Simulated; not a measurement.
# The substitutional impurity C_Ca in CaO (Fm-3m) at charge −1, part 2 of 2

Wanted: the geometry of C_Ca at charge −1 in CaO (Fm-3m), and the states that it brings. We take a cell of 54 host atoms with 1 Ca taken out and 1 C put in.

Plane-wave PAW DFT, r2SCAN; relaxation and single points of a defect supercell at fixed charge in a uniform background.

So far: Set-up; Geometry, r2SCAN.

### Step 2. Geometry, r2SCAN (continued)

Level of this step: plane-wave PAW DFT, r2SCAN; relaxation of all atoms of a defect supercell at fixed charge in a uniform background; PAW set soft_1.

Relaxation path:

```csv
step,energy less that of the first step (eV),largest force component (eV/Å)
1,0.0000,1.7635
2,-1.1725,0.6959
3,-1.4490,0.2326
4,-1.5344,0.4022
5,-1.7879,1.2295
6,-2.1893,2.0657
7,-2.7289,2.7261
8,-3.1036,3.1314
9,-3.8317,0.7617
10,-4.0741,0.4468
11,-4.0907,0.5199
12,-4.1147,0.0652
13,-4.1155,0.0466
14,-4.1160,0.0234
15,-4.1159,0.0525
16,-4.1161,0.0035
```

Relaxation step 15 was tried and not accepted.

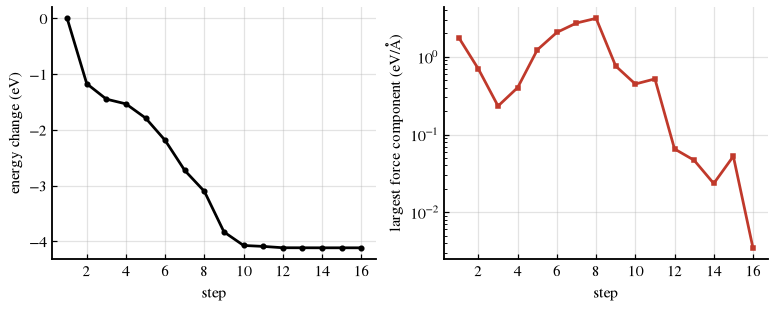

Energy and largest force along the relaxation.

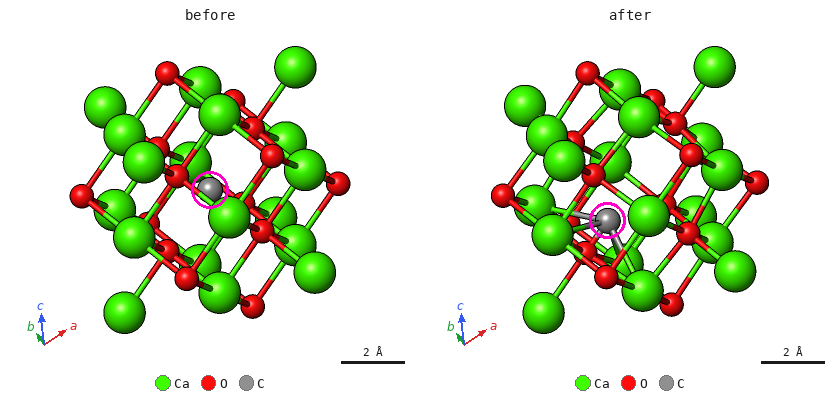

Before and after: the atoms that start within 5 Å of the centre. C51, which moves most, is ringed if it is among them.

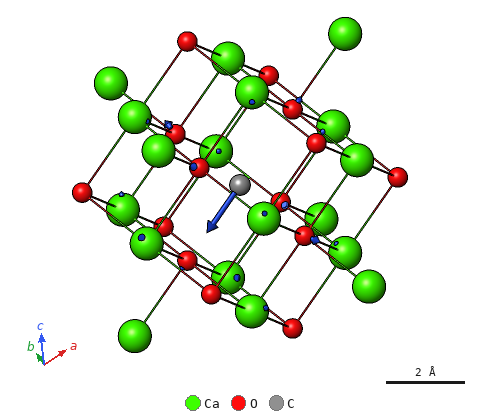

Displacements in the relaxation from the typed sites near the centre, scaled, the mean shift taken out; the longest in the cell stands for 1.22 Å.

The atoms that moved most (Å, from the sites as typed, ahead of the random displacement, the mean shift of all atoms taken out):

```csv
atom,dx,dy,dz,length
C51,-0.005,-1.225,-0.004,1.225
O44,-0.264,0.066,0.001,0.272
O34,0.264,0.063,0.001,0.271
O28,0.000,-0.022,-0.193,0.195
O46,0.001,0.191,0.000,0.191
O50,0.000,-0.022,0.189,0.190
Ca33,0.000,0.036,-0.165,0.169
Ca37,0.000,0.035,0.164,0.168
```

The largest force component ends at 0.0035 eV/Å, within the tolerance of 0.02 eV/Å. The energy fell by 4.12 eV, counted from the randomly displaced start.

Neighbours of C51 at the end:

```csv
atom,distance (Å)
O32,1.268
Ca49,2.708
Ca21,2.717
Ca33,2.799
Ca37,2.807
O28,2.853
O50,2.856
O44,2.953
O34,2.961
```

Among the atoms that came to bonding distance: O32–C51 1.27 Å (from 2.40).

### Step 3. Levels and charges at this geometry

Defect states can disperse in a cell of this size, so the energy is taken again at a 2×2×2 shifted mesh, on the relaxed structure. This run also reports how far each state near the gap is spread, and the spin density at the nuclei.

The sampling is now a 2×2×2 shifted mesh.

The input, qm1_M1.point/input.yaml:

```yaml
crystal:
  checkpoint: "../qm1_M1.relax.run"
  host: checkpoint
total_charge: -1
basis:
  ecutwfc: 500
  xc_grid: 2
hamiltonian:
  xc: r2scan
  pseudopotentials: { kind: paw, paw: { folder: soft_1 } }
kpoints:
  mp_grid: { grid: [2, 2, 2], shift: [0.5, 0.5, 0.5] }
magnetization:
  spin_polarized: true
  initial_magnetization: 1
  spin_locking: { lock_magnetization: hard }
scf:
  occupations: { method: fermi_dirac, width: 0.01 }
  max_iter: 80
output:
  forces: true
  eigenvalues: true
  charged_corrections:
    epsilon: 3.85
    static_epsilon: 16.67
    defect_position: [0.666667, 0.666667, 0.333333]
  eigenstates: { localisation: true }
  populations: true
  efg: {}
checkpoint:
  read: "../qm1_M1.relax.run"
  write: "../qm1_M1.point.run"
  compress: false
  write_wavefunctions: false
  write_every: 100000
```

Command:

```console
$ dft run input.yaml --threads 4 --pin off --max-ram 15073MiB --backend cpu --events-out ev --progress --plain --runs-dir out
```

Numbers of over 12 decimals in the logs are rounded to 6 here.

What it wrote:

```text
[...]
crystal.checkpoint: the structure is that of <dir>, a `relax` run, at its step 16: its result, under r2scan at a charge of -1 e; 54 atoms read, 0 with a starting moment; crystal.structure_sha256 for this input is
[...]
Crystal: 54 atoms, lattice volume = 744.345 Å³
Basis set: ecut = 500 eV, 18883 PW (Γ), exchange–correlation on 150×150×150 points (8 copies of the dense FFT grid, shifted against one another)
Bands: 268, of which v1, the nominal top of the filled ones, is band 214 counted from 1 (213 counted from 0)
Symmetry: 1 space group operations
[...]
k-points: 4 of 8 (time reversal used)
[...]
Stability of the state it starts from, as read at its close in the collinear treatment: not read, because the mixer in use, unlike msr1, does not test its closes by its own steps (another_mixer); its run was given moments
Starting moments: Σ|m| = 1 μB on 54 of 54 sites; this step starts from the density that it was given
[...]
SCF iter  12: F=-63051.485744 eV  HF=-63051.485744 eV  |F-HF|=1.09e-9  |Δ(HF+E_count)|=   7.88e-8  Δρ=1.02e-6 (↑1.02e-6 ↓6.95e-7)  dr2=9.13e-9  dr2_τ=1.62e-10  dr2_m=7.05e-10  M=1.000 μB ∫|m|=1.108 μB  ethr=7.42e-12  ⟨swp⟩=5.0  Hψ=7081  notcnv=0
SCF 1 converged in 12 iterations: F = -63051.485744 eV  dr2 = 9.13e-9
[...]
this state was not tested for a lower state beside it, because the mixer in use, unlike msr1, does not test its closes by its own steps (another_mixer; see scf.mixing.algorithm and scf.lower_state_search)
SCF converged after 12 iterations
Magnetization: 1.0000 μB (214.0000 up, 213.0000 down)
Absolute magnetization: 1.1116 μB (∫|ρ↑−ρ↓|, with the PAW one-centre terms)
[...]
Per-site moments (μB) at R_I (Å): [(-0.000134896, 0.919571), (0.00480739, 0.976208), (5.333618392387566e-5, 0.985607), [... 51 left out ...]
Free energy (F): -63051.485744 eV
[...]
Internal energy: -63051.485744 eV  (E = F + TS)
E sigma→0 (E₀):  -63051.485744 eV
Fermi energy:    9.819156 (↑ 9.819156, ↓ 8.975423) eV
[...]
--- Forces (eV/Å), atoms counted from 1 ---
  atom   1  Ca    -0.00345397    -0.00203406    -0.00564551
  atom   2  O     -0.00132479    -0.00998922     0.00049993
  [... 12 atoms left out ...]
  atom  15  Ca     0.00238194     0.00742401     0.01255907
  [... 12 atoms left out ...]
  atom  28  O     -0.00004715     0.01791789     0.00877046
  [... 3 atoms left out ...]
  atom  32  O     -0.00982753    -0.08470526    -0.01185632
  [... 1 atom left out ...]
  atom  34  O      0.00045425     0.00068828    -0.00213203
  [... 9 atoms left out ...]
  atom  44  O     -0.01611872    -0.00779653    -0.00280856
  atom  45  Ca    -0.00995430    -0.00151203    -0.00784820
  atom  46  O     -0.00862689    -0.01277278    -0.00755503
  atom  47  Ca     0.00205526     0.01302223     0.00601302
  [... 2 atoms left out ...]
  atom  50  O     -0.00282307     0.01079620     0.00551131
  atom  51  C      0.01481283     0.04469174     0.00106393
  [... 3 atoms left out ...]
  max |Σ_I F_I| component: 3.23e-2 eV/Å
--- PAW observables at the nuclei: V_zz in 10²¹ V/m², potentials from the cell's mean, atoms counted from 1 ---
  [... 28 lines on atoms farther from the defect left out ...]
  atom  15  Ca V_zz =    +1.112852   η = 0.8560   by run symmetry: allowed
            electrostatic potential = -2216.384490 V   contact ρ = 41614.003145 e/Å³   contact ρ_s (e/Å³): all electrons +0.000325, valence +0.000433
  [... 24 lines on atoms farther from the defect left out ...]
  atom  28  O  V_zz =    +1.126713   η = 0.7463   by run symmetry: allowed
[...]
atom  32  O  V_zz =    -7.824950   η = 0.1495   by run symmetry: allowed
[...]
atom  34  O  V_zz =    -2.367372   η = 0.0135   by run symmetry: allowed
[...]
atom  44  O  V_zz =    -2.383854   η = 0.0084   by run symmetry: allowed
[...]
atom  45  Ca V_zz =    -1.449033   η = 0.2206   by run symmetry: allowed
[...]
atom  46  O  V_zz =    -1.114670   η = 0.4385   by run symmetry: allowed
[...]
atom  47  Ca V_zz =    +1.114298   η = 0.8515   by run symmetry: allowed
[...]
atom  50  O  V_zz =    +1.138800   η = 0.6975   by run symmetry: allowed
[...]
atom  51  C  V_zz =    +8.418562   η = 0.1078   by run symmetry: allowed
[...]
--- Charged-cell corrections in eV (Makov–Payne, q = -1.000 e, ε = 3.850 of the electrons, 16.670 with the ions) ---
[...]
E_corr1          = +0.595995  (monopole, q²α_M/2εL)
  F Makov-Payne    = n/a  (the rows are of the electrons' constant alone; dft place-levels tells what screens the charge)
[...]
--- Band table (eV; the first three rows and the last of 8) ---
[...]
[... further k-points left out ...]
--- Löwdin populations: 54 sites ---
  site symbol       q [e]    m [muB]
     0     Ca      8.3365    -0.0001
     1      O      7.3677     0.0031
  [... 12 atoms left out ...]
    14     Ca      8.3318    -0.0001
  [... 12 atoms left out ...]
    27      O      7.3357    -0.0036
  [... 3 atoms left out ...]
    31      O      6.5858     0.1368
  [... 1 atom left out ...]
    33      O      7.3633     0.0290
  [... 9 atoms left out ...]
    43      O      7.3632     0.0288
    44     Ca      8.3345    -0.0001
    45      O      7.3748    -0.0002
    46     Ca      8.3318    -0.0001
  [... 2 atoms left out ...]
    49      O      7.3351    -0.0036
    50      C      4.2004     0.7417
  [... 3 atoms left out ...]
  spilling = 0.018594 (of n_electrons = 427.000000)
```

It took 5.1 min on 4 threads of Arm Neoverse V1, shared host; peak memory 5.3 GiB.

Under r2SCAN at a 2×2×2 shifted mesh the largest force component on this structure is 0.08 eV/Å.

From eigenstates.tsv, first k-point; energies on the run's zero. The participation number counts the atoms that a state is spread over, of 54; bands count from 0.

```csv
spin,band,energy (eV),occupation,participation,largest share on,share
down,207,6.926,1.00,17.3,O44,0.13
down,208,7.042,1.00,14.5,O44,0.13
down,209,7.084,1.00,11.2,O34,0.18
down,210,7.127,1.00,16.5,O34,0.14
down,211,7.271,1.00,10.1,O28,0.19
down,212,7.434,1.00,6.3,O44,0.27
down,213,10.527,0.00,3.2,C51,0.52
down,214,11.251,0.00,4.8,C51,0.43
down,215,11.899,0.00,36.5,Ca5,0.05
down,216,12.010,0.00,40.8,Ca5,0.04
down,217,12.080,0.00,41.2,Ca17,0.04
up,208,7.020,1.00,16.1,O46,0.12
up,209,7.044,1.00,10.6,O28,0.14
up,210,7.095,1.00,20.5,O44,0.10
up,211,7.244,1.00,10.8,O50,0.18
up,212,7.318,1.00,7.1,O44,0.25
up,213,9.318,1.00,2.9,C51,0.54
up,214,10.273,0.00,3.1,C51,0.54
up,215,11.885,0.00,36.8,Ca5,0.05
up,216,11.986,0.00,40.5,Ca5,0.04
up,217,12.047,0.00,41.9,Ca17,0.04
up,218,12.514,0.00,40.8,Ca19,0.04
```

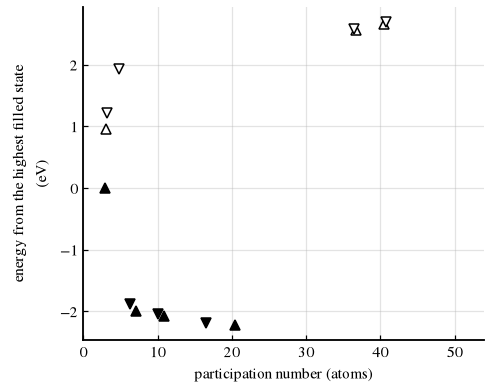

States next to the filling edge at the first k-point: energy against spread. Filled marks are occupied, open marks empty; triangles up and down are the spins.

Under r2SCAN at the first k-point of a 2×2×2 shifted mesh, the highest filled state is spin up, spread over 3 of 54 atoms, and the lowest empty one, 0.95 eV above it, is spin up, spread over 3 of 54 atoms.

Valence electrons by atom (Löwdin), nearest atoms first, with the excess over far atoms of the same element, which can also hold differences between inequivalent host sites (the log counts sites from 0):

```csv
atom,distance from the centre (Å),electrons,excess
C51,1.23,4.200,-
O32,2.49,6.586,-0.784
O28,2.59,7.336,-0.035
O46,2.59,7.375,0.005
O50,2.59,7.335,-0.035
O34,2.66,7.363,-0.007
O44,2.66,7.363,-0.007
Ca47,3.28,8.332,-0.005
```

The largest moments in the atoms' spheres: C51 0.21, O32 0.09, O34 0.03, O44 0.03, Ca49 0.01, Ca21 0.01 μB.

Isotropic hyperfine couplings from the contact spin densities (Fermi contact term with core polarisation, no dipolar part), the largest:

```csv
atom,isotope,distance from the centre (Å),contact spin density (e/Å³),A (MHz)
C51,13C,1.23,0.383,63.9
O32,17O,2.49,0.208,-18.7
O34,17O,2.66,0.198,-17.8
O44,17O,2.66,0.197,-17.7
O28,17O,2.59,-0.0252,2.3
O50,17O,2.59,-0.0247,2.2
Ca21,43Ca,3.39,-0.0446,2.0
Ca23,43Ca,4.84,0.0442,-2.0
Ca7,43Ca,4.84,0.0434,-1.9
Ca49,43Ca,3.39,-0.0391,1.7
```

From the caveats of place-levels on the r2SCAN run of this state at a 2×2×2 shifted mesh, each cut to its opening words:

- charge −1 (1 μB): its alignment with the host at atomic sites is doubtful: the cell is too small to show whether the defect's potential has decayed: take a larger one
- charge −1 (1 μB): flagged: stability check not made

### Step 4. Summary of results

| Quantity | Value |
| --- | --- |
| charge | −1 |
| total moment | 1.00 μB, locked in the input |
| energy gained in the first finished relaxation of this state as set up | 4.12 eV, from the randomly displaced start |
| largest displacement from the ideal sites | 1.22 Å |
| neighbours of C51 | O 1.27, Ca 2.71, Ca 2.72, Ca 2.80, Ca 2.81, O 2.85, O 2.86 Å |
| correction by place-levels, image charge and alignment (r2SCAN) | 0.40 eV |
| move of C51 off its site | 1.23 Å |
| highest filled state at the first k-point | spin up, spread over 3 of 54 atoms |
| lowest empty state at the first k-point | 0.95 eV above it, spin up, spread over 3 of 54 atoms |
| largest contact hyperfine coupling | 64 MHz (13C, C51) |

What this shows: At charge −1 the cell relaxes by 4.12 eV from its start (a figure that depends in part on that start) in its first finished relaxation; after the last one (r2SCAN) atoms stand up to 1.22 Å from the ideal sites; at the first k-point the highest filled state is spread over 3 of 54 atoms and the lowest empty one lies 0.95 eV above it. place-levels (r2SCAN) holds charge −1 at 1 μB, and puts (0/−1) at 2.97 eV above the valence top, with a gap of 4.20 eV. The energy fell by 4.116 eV from the randomly displaced start; against the sites as typed, C51 ends farthest off, by 1.22 Å, once the mean shift is taken out. C51 ends 1.23 Å from where it was put, so the defect's name tells the start alone. Against a neutral run at the same places, place-levels reads the difference in charge as narrow (1.05 Å where it is widest against the cell, wide from 1.44 Å); the carrier so read can be that of either run. Limits: r2SCAN makes the gap too small and tends to spread out bound carriers.

[Logs are printed without paths, hosts, clocks, repeated set-up lines and the standing remarks that a program may print on its own settings, such as how far it seeks lower states.]

[Hosts, paths, dates, database ids (printed as entryN), source tags and the programs' standing remarks are cut or masked in the printed files.]

[A defect's name tells the site on which it was built; relaxed atoms can leave that site.]

[For some hosts the program warned that the k-mesh of the response run may be too coarse for force constants and the static dielectric constant; such warnings are not shown here.]
